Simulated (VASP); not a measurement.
# Vibrational modes of Ga₂O₃

Ga₂O₃ in the monoclinic space group C2/m; a = 12.278 Å, b = 3.050 Å, c = 5.813 Å and β = 103.7°. Drawn are two of the zone-centre modes. The arrows give direction and relative size of each atom's displacement. Modes computed with PBEsol in VASP (8 × 4 × 8 k-points), at the computed lattice constants.

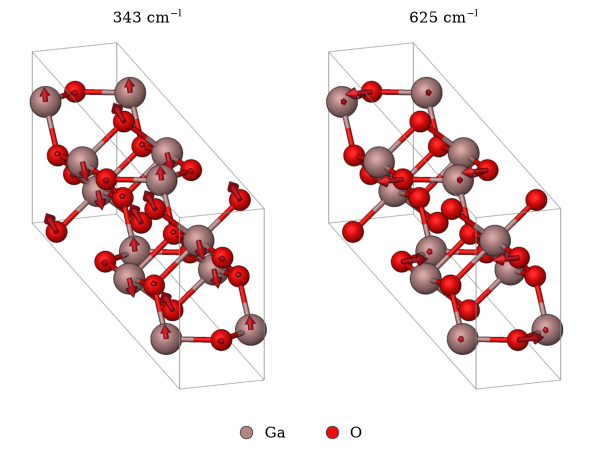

The mode at 343 cm⁻¹: Ga has 75 % of the kinetic energy. The mode at 625 cm⁻¹: O has 85 % of the kinetic energy.

Run time: 11 min on 16 MPI ranks of Intel Xeon 6975P-C (Granite Rapids), shared host (VASP, finite displacements, PBEsol, Ga2O3, 10 atoms, k-mesh 8×4×8, cutoff 520 eV).
